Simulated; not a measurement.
**PF2+ (triplet): one geometry, many settings**

What do other methods and options give for PF2+ (triplet) at this geometry, and how long do they take?

The runs use an electronic-structure code, Gaussian basis; the settings change from run to run.

20 further runs of the same task are left out: 11 that didn't finish, 9 set aside as unsound or not needed.

**1. The system**

The geometry is a PBE0/def2-TZVP stationary point (not a proven minimum) of the parent state, kept for this charge and spin.

3 atoms, charge 1, spin multiplicity 3.

Atoms are counted from 1 here; the program's logs count them from 0.

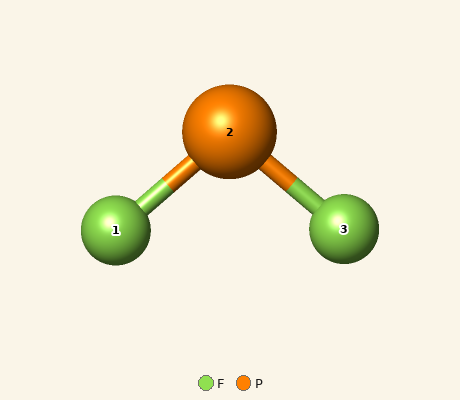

The geometry (fluorine green, phosphorus orange); atoms are numbered from 1 in the order of the file.

**2. HF/cc-pVDZ**

Input file in.yaml:

```yaml
crystal:
  periodic: [false, false, false]
  atoms:
    - {symbol: F, position_ang: [0.000000, -0.463276, 1.202212]}
    - {symbol: P, position_ang: [0.000000, 0.568321, 0.000000]}
    - {symbol: F, position_ang: [0.000000, -0.463276, -1.202212]}
basis:
  gaussian: {orbitals: cc-pVDZ}
total_charge: 1
magnetization: {spin_polarized: false, initial_magnetization: 2}
hamiltonian: {xc: hf}
scf: {lower_state_search: off}
output: {orbitals: {seedname: orbitals}}
```

Command:

```console
dft run in.yaml --threads 1 --pin off --events-out ev --progress --plain --max-ram 2393MiB
```

Standard output:

```text
Functional definition: HF
  name "HF"
  cite "Fock, Z. Phys. 61, 126 (1930) doi:10.1007/BF01340294"
  parent pbe
  exchange = exact_x
  correlation = 0
these checks for a lower state are left out or cut short: stability, starts, cluster_reference, orbital_swaps, neighbouring_geometries, increment
452 factors; integrals over basis functions are off by at most 5.1e-4 eV
mean field evaluation 1: about -14665.3134 eV, gradient 5.6e1 eV
mean field evaluation 2: about -14665.3795 eV, gradient 5.6e1 eV
mean field evaluation 4: about -14671.8815 eV, gradient 4.3e0 eV
mean field evaluation 8: about -14672.0853 eV, gradient 5.3e-1 eV
mean field -14672.08776820 eV, -539.1892803832 hartree, gradient 5.2e-6 eV, S^2 2.000000; 0 other end points of the search recorded, 0 dependent functions left out
reference -14672.08776820 eV, -539.1892803832 hartree; 17, 15 occupied and 29, 31 virtual orbitals, 452 factors
Total energy: -14672.08776820 eV, -539.1892803832 hartree
Checks for a lower state left out: stability, starts, cluster_reference, orbital_swaps, neighbouring_geometries, increment
```

Wall time 0.89 s (1 thread of Intel Xeon at 2.50GHz, shared host).

**3. BCCD on ROHF/def2-SVP**

Edit in.yaml of step 2 so:

```diff
@@ -7,7 +7,6 @@
 basis:
-  gaussian: {orbitals: cc-pVDZ}
+  gaussian: {orbitals: def2-SVP}
 total_charge: 1
 magnetization: {spin_polarized: false, initial_magnetization: 2}
-hamiltonian: {xc: hf}
-scf: {lower_state_search: off}
-output: {orbitals: {seedname: orbitals}}
+correlation: {method: bccd, electrons: valence}
+output: {forces: true}
```

Launched as before.

Standard output:

```text
Functional definition: HF
  name "HF"
  cite "Fock, Z. Phys. 61, 126 (1930) doi:10.1007/BF01340294"
  parent pbe
  exchange = exact_x
  correlation = 0
416 factors; integrals over basis functions are off by at most 7.0e-4 eV
mean field evaluation 1: about -14657.8028 eV, gradient 5.6e1 eV
mean field evaluation 2: about -14657.8455 eV, gradient 5.6e1 eV
mean field evaluation 4: about -14664.3510 eV, gradient 4.5e0 eV
mean field evaluation 8: about -14664.5432 eV, gradient 5.0e-1 eV
mean field evaluation 16: about -14657.8826 eV, gradient 5.5e1 eV
mean field evaluation 32: about -14664.5453 eV, gradient 2.3e-6 eV
mean field evaluation 64: about -14660.5261 eV, gradient 6.0e-4 eV
mean field evaluation 96: about -14658.0152 eV, gradient 2.2e0 eV
mean field evaluation 128: about -14656.4860 eV, gradient 1.7e-1 eV
mean field -14664.54529265 eV, -538.9120995190 hartree, gradient 2.3e-6 eV, S^2 2.000000; 0 other end points of the search recorded, 0 dependent functions left out
7 core orbitals not correlated: weight in the atoms' cores, before any rotation towards them, 1.000 or more for the frozen orbitals, at most 0.000 for the correlated occupied ones
reference -14664.54529265 eV, -538.9120995190 hartree; 10, 8 occupied and 29, 31 virtual orbitals, 416 factors
second order -12.26637129 eV of doubles, -0.05064693 eV of singles
cycle   1  -12.08835310 eV  change    2.3e-1 eV  update   1.1e-1
cycle   2  -12.45305252 eV  change   -3.6e-1 eV  update   4.3e-2
cycle   3  -12.56702684 eV  change   -1.1e-1 eV  update   2.9e-2
cycle   4  -12.54464729 eV  change    2.2e-2 eV  update   1.3e-2
cycle   5  -12.53141607 eV  change    1.3e-2 eV  update   7.0e-3
cycle   6  -12.53480601 eV  change   -3.4e-3 eV  update   3.0e-3
cycle   7  -12.53505501 eV  change   -2.5e-4 eV  update   1.8e-3
cycle   8  -12.53471705 eV  change    3.4e-4 eV  update   6.8e-4
cycle   9  -12.53502238 eV  change   -3.1e-4 eV  update   3.2e-4
cycle  10  -12.53494548 eV  change    7.7e-5 eV  update   1.1e-4
cycle  11  -12.53489661 eV  change    4.9e-5 eV  update   4.8e-5
cycle  12  -12.53492877 eV  change   -3.2e-5 eV  update   1.7e-5
cycle  13  -12.53491494 eV  change    1.4e-5 eV  update   7.3e-6
cycle  14  -12.53492079 eV  change   -5.9e-6 eV  update   3.2e-6
cycle  15  -12.53492014 eV  change    6.5e-7 eV  update   1.2e-6
the calculation of the forces begins
mean field evaluation 160: about -14664.5143 eV, gradient 2.7e-1 eV
Total energy: -14677.08021279 eV, -539.3727493377 hartree
Atom 0 at     0.000000    -0.463276     1.202212 Å, force     0.000000     1.502811     0.052984 eV/Å
Atom 1 at     0.000000     0.568321     0.000000 Å, force    -0.000000    -3.005621     0.000000 eV/Å
Atom 2 at     0.000000    -0.463276    -1.202212 Å, force    -0.000000     1.502811    -0.052985 eV/Å
Dipole moment:     0.000000     0.792294     0.000000 e Å
```

Wall time 18 s (1 thread of Intel Xeon at 2.50GHz, shared host).

From the report: correlation -12.5349 eV; largest double amplitude 0.03.

**4. HF/cc-pVDZ**

Edit in.yaml of step 3 so:

```diff
@@ -7,6 +7,6 @@
 basis:
-  gaussian: {orbitals: def2-SVP}
+  gaussian: {orbitals: cc-pVDZ}
 total_charge: 1
 magnetization: {spin_polarized: false, initial_magnetization: 2}
-correlation: {method: bccd, electrons: valence}
-output: {forces: true}
+hamiltonian: {xc: hf, pseudopotentials: {relativity: scalar}}
+output: {orbitals: {seedname: orbitals}}
```

Launched as before.

Standard output:

```text
Functional definition: HF
  name "HF"
  cite "Fock, Z. Phys. 61, 126 (1930) doi:10.1007/BF01340294"
  parent pbe
  exchange = exact_x
  correlation = 0
452 factors; integrals over basis functions are off by at most 5.1e-4 eV
mean field evaluation 1: about -14689.5305 eV, gradient 5.6e1 eV
mean field evaluation 2: about -14689.5961 eV, gradient 5.6e1 eV
mean field evaluation 4: about -14696.1035 eV, gradient 4.3e0 eV
mean field evaluation 8: about -14696.3065 eV, gradient 5.4e-1 eV
mean field evaluation 16: about -14641.1634 eV, gradient 9.5e1 eV
mean field -14696.30919467 eV, -540.0794013880 hartree, gradient 1.4e-5 eV, S^2 2.000000; 0 other end points of the search recorded, 0 dependent functions left out
reference -14696.30919467 eV, -540.0794013880 hartree; 17, 15 occupied and 29, 31 virtual orbitals, 452 factors
Total energy: -14696.30919467 eV, -540.0794013880 hartree
Relativity: scalar
```

Run time: 1.3 s. Hardware: 1 thread of Intel Xeon at 2.50GHz, shared host.

**5. CCSD/def2-mTZVP**

Input file in.yaml:

```yaml
crystal:
  periodic: [false, false, false]
  atoms:
    - {symbol: F, position_ang: [0.000000, -0.463276, 1.202212]}
    - {symbol: P, position_ang: [0.000000, 0.568321, 0.000000]}
    - {symbol: F, position_ang: [0.000000, -0.463276, -1.202212]}
basis:
  gaussian: {orbitals: def2-mTZVP}
total_charge: 1
magnetization: {spin_polarized: true, initial_magnetization: 2}
hamiltonian: {xc: {name: r2SCAN}}
correlation: {method: ccsd, electrons: outside_noble_gas}
```

The command is unchanged.

Standard output:

```text
Functional definition: r2SCAN
  name "r2SCAN"
  cite "Furness, Kaplan, Ning, Perdew & Sun, J. Phys. Chem. Lett. 11, 8208 (2020) doi:10.1021/acs.jpclett.0c02405"
  cite "Furness, Kaplan, Ning, Perdew & Sun, J. Phys. Chem. Lett. 11, 9248 (2020) doi:10.1021/acs.jpclett.0c03077"
  parent r2scan
  parameter k0 = 0.174
  parameter k1 = 0.065
  parameter a1 = 4.9479
  exchange = r2scan_x(k0 = k0, k1 = k1, a1 = a1)
  correlation = r2scan_c
469 factors; integrals over basis functions are off by at most 1.2e-3 eV
mean field evaluation 1: about -14695.5495 eV, gradient 6.9e1 eV
mean field evaluation 2: about -14695.5414 eV, gradient 6.9e1 eV
mean field evaluation 4: about -14708.9013 eV, gradient 1.1e1 eV
mean field evaluation 8: about -14709.6413 eV, gradient 2.0e-1 eV
mean field evaluation 16: about -14709.6417 eV, gradient 1.1e-4 eV
mean field evaluation 32: about -14675.9246 eV, gradient 2.0e1 eV
mean field -14709.64166268 eV, -540.5693605504 hartree, gradient 1.9e-6 eV, S^2 2.004839; 1 other end points of the search recorded, 0 dependent functions left out
7 core orbitals not correlated: weight in the atoms' cores, before any rotation towards them, 1.000 or more for the frozen orbitals, at most 0.000 for the correlated occupied ones
reference -14673.82858296 eV, -539.2532541454 hartree; 10, 8 occupied and 43, 45 virtual orbitals, 469 factors
second order -13.77510381 eV of doubles, -0.66059177 eV of singles
cycle   1  -12.83544172 eV  change     1.6e0 eV  update   1.5e-1
cycle   2  -13.44237742 eV  change   -6.1e-1 eV  update   7.2e-2
cycle   3  -13.53874025 eV  change   -9.6e-2 eV  update   1.0e-2
cycle   4  -13.54310521 eV  change   -4.4e-3 eV  update   3.7e-3
cycle   5  -13.54207056 eV  change    1.0e-3 eV  update   1.5e-3
cycle   6  -13.54289090 eV  change   -8.2e-4 eV  update   9.8e-4
cycle   7  -13.54281187 eV  change    7.9e-5 eV  update   4.9e-4
cycle   8  -13.54290231 eV  change   -9.0e-5 eV  update   2.6e-4
cycle   9  -13.54313690 eV  change   -2.3e-4 eV  update   1.1e-4
cycle  10  -13.54313589 eV  change    1.0e-6 eV  update   4.0e-5
cycle  11  -13.54311984 eV  change    1.6e-5 eV  update   1.4e-5
Total energy: -14687.37170280 eV, -539.7509546197 hartree
```

Wall time 12 s (1 thread of Intel Xeon at 2.50GHz, shared host).

From the report: ⟨S²⟩ of the determinant 2.005 (pure triplet: 2.00); correlation -13.5431 eV; T1 0.015; largest double amplitude 0.03. The orbitals are Kohn-Sham ones, so correlation energy and T1 don't compare with those on Hartree-Fock orbitals.

**6. BCCD(T) on ROHF/6-31G***

Input file in.yaml:

```yaml
crystal:
  periodic: [false, false, false]
  atoms:
    - {symbol: F, position_ang: [0.000000, -0.463276, 1.202212]}
    - {symbol: P, position_ang: [0.000000, 0.568321, 0.000000]}
    - {symbol: F, position_ang: [0.000000, -0.463276, -1.202212]}
basis:
  gaussian: {orbitals: "6-31G*"}
total_charge: 1
magnetization: {spin_polarized: false, initial_magnetization: 2}
correlation: {method: bccd_t, electrons: outside_noble_gas}
accuracy: high
scf: {lower_state_search: off}
output: {forces: true}
```

The command is unchanged.

Standard output:

```text
Functional definition: HF
  name "HF"
  cite "Fock, Z. Phys. 61, 126 (1930) doi:10.1007/BF01340294"
  parent pbe
  exchange = exact_x
  correlation = 0
these checks for a lower state are left out or cut short: starts, cluster_reference, orbital_swaps, neighbouring_geometries, increment
901 factors; integrals over basis functions are off by at most 4.1e-9 eV
mean field evaluation 1: about -14665.1263 eV, gradient 5.6e1 eV
mean field evaluation 2: about -14665.1578 eV, gradient 5.6e1 eV
mean field evaluation 4: about -14671.5598 eV, gradient 4.4e0 eV
mean field evaluation 8: about -14671.7371 eV, gradient 4.5e-1 eV
mean field evaluation 16: about -14671.7388 eV, gradient 1.8e-8 eV
mean field -14671.73883394 eV, -539.1764572855 hartree, gradient 1.8e-8 eV, S^2 2.000000; 0 other end points of the search recorded, 0 dependent functions left out
7 core orbitals not correlated: weight in the atoms' cores, before any rotation towards them, 1.000 or more for the frozen orbitals, at most 0.000 for the correlated occupied ones
reference -14671.73883394 eV, -539.1764572855 hartree; 10, 8 occupied and 32, 34 virtual orbitals, 901 factors
second order -11.44805174 eV of doubles, -0.05283882 eV of singles
cycle   1  -11.21020782 eV  change    2.9e-1 eV  update   1.1e-1
cycle   2  -11.58827824 eV  change   -3.8e-1 eV  update   4.4e-2
cycle   3  -11.69728667 eV  change   -1.1e-1 eV  update   2.9e-2
cycle   4  -11.67173556 eV  change    2.6e-2 eV  update   1.3e-2
cycle   5  -11.66097534 eV  change    1.1e-2 eV  update   6.8e-3
cycle   6  -11.66384770 eV  change   -2.9e-3 eV  update   3.0e-3
cycle   7  -11.66368792 eV  change    1.6e-4 eV  update   1.8e-3
cycle   8  -11.66361744 eV  change    7.0e-5 eV  update   6.8e-4
cycle   9  -11.66401014 eV  change   -3.9e-4 eV  update   3.1e-4
cycle  10  -11.66388621 eV  change    1.2e-4 eV  update   1.0e-4
cycle  11  -11.66382707 eV  change    5.9e-5 eV  update   4.5e-5
cycle  12  -11.66385613 eV  change   -2.9e-5 eV  update   1.6e-5
cycle  13  -11.66384171 eV  change    1.4e-5 eV  update   7.0e-6
cycle  14  -11.66384827 eV  change   -6.6e-6 eV  update   3.0e-6
cycle  15  -11.66384736 eV  change    9.1e-7 eV  update   1.1e-6
cycle  16  -11.66384734 eV  change    2.0e-8 eV  update   4.1e-7
cycle  17  -11.66384714 eV  change    2.0e-7 eV  update   1.7e-7
cycle  18  -11.66384705 eV  change    8.8e-8 eV  update   8.5e-8
cycle  19  -11.66384704 eV  change    8.5e-9 eV  update   3.6e-8
cycle  20  -11.66384689 eV  change    1.5e-7 eV  update   7.5e-8
cycle  21  -11.66384692 eV  change   -3.3e-8 eV  update   2.1e-8
cycle  22  -11.66384691 eV  change    1.2e-8 eV  update   8.2e-9
cycle  23  -11.66384691 eV  change  -5.9e-11 eV  update   3.3e-9
cycle  24  -11.66384691 eV  change   9.0e-11 eV  update   1.2e-9
cycle  25  -11.66384691 eV  change  -2.8e-10 eV  update  6.6e-10
perturbative correction -0.37991136 eV, -0.0139614850 hartree
the calculation of the forces begins
Total energy: -14683.78259221 eV, -539.6190572384 hartree
Atom 0 at     0.000000    -0.463276     1.202212 Å, force    -0.000000     1.337319     0.207533 eV/Å
Atom 1 at     0.000000     0.568321     0.000000 Å, force     0.000000    -2.674639     0.000000 eV/Å
Atom 2 at     0.000000    -0.463276    -1.202212 Å, force     0.000000     1.337319    -0.207533 eV/Å
Dipole moment:    -0.000000     0.734471     0.000000 e Å
Checks for a lower state left out: starts, cluster_reference, orbital_swaps, neighbouring_geometries, increment
```

Wall time 55 s (1 thread of Intel Xeon at 2.50GHz, shared host); peak memory 0.38 GiB.

From the report: correlation -12.0438 eV; largest double amplitude 0.03.

**7. The runs in one table**

Where basis and cores are those of an earlier UCCSDT(Q)/cc-pVDZ run (-14685.1709 eV), and the state is the same kind, the miss against it is given.

```tsv
level	correlated	functions	energy (eV)	from UCCSDT(Q) (meV)	time
HF/cc-pVDZ		46	-14672.0878	13083.2	0.89 s
BCCD on ROHF/def2-SVP	valence	46	-14677.0802		18 s
HF/cc-pVDZ (relativity set)		46	-14696.3092		1.3 s
CCSD/def2-mTZVP (on r2SCAN orbitals)	outside noble gas	60	-14687.3717		12 s
BCCD(T) on ROHF/6-31G*	outside noble gas	49	-14683.7826		55 s
```

**8. Results**

| quantity | value |
| --- | --- |
| runs | 5 |
| quickest | HF/cc-pVDZ, 0.89 s |
| slowest | BCCD(T) on ROHF/6-31G*, 55 s |

What this shows: Total energies in different bases, with other cores or another treatment of relativity can't be set against each other. BCCD(T) on ROHF/6-31G* took 62 times as long as HF/cc-pVDZ; the jobs differ in more than the method. Hartree-Fock, CASSCF and CASCI lack dynamic correlation by design.
